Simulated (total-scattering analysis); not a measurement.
# Pair distribution function of water

1200 atoms of water at 360 K were simulated by classical molecular dynamics, SPC/E water (Berendsen, Grigera and Straatsma, J. Phys. Chem. 91, 6269 (1987)). The density is 0.96 g/cm³. All curves are averages over 12.5 ps.

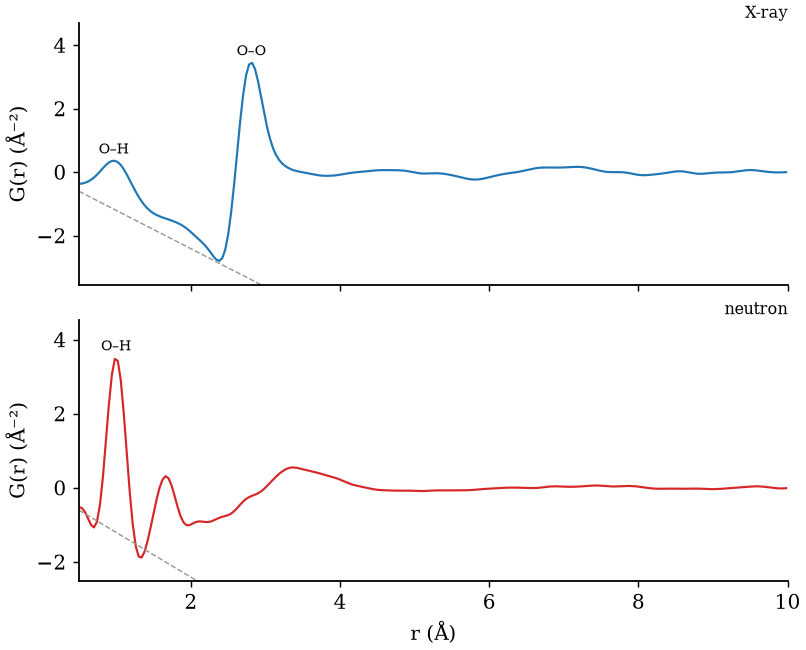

In the X-ray curve the peak at 0.96 Å comes mainly from O–H pairs and that at 2.81 Å from O–O pairs. In the neutron curve the peak at 1.00 Å comes mainly from O–H pairs. X-rays bring out O–O (64 % of their weight at Q = 0, 9 % for neutrons), neutrons H–H (49 % against 4 %). Hydrogen is taken as deuterium. The dashed line is −4πρ₀r, with 0.0959 atoms per Å³, which an ideal G(r) follows below the shortest distance between atoms. The curves include the broadening of a measurement up to Q = 20 Å⁻¹ with a Lorch window.

Measured cost: 3.5 min on 1 thread of Arm Neoverse V2, shared host (LAMMPS, dynamics of 48800 steps in all, H2O, 1200 atoms).
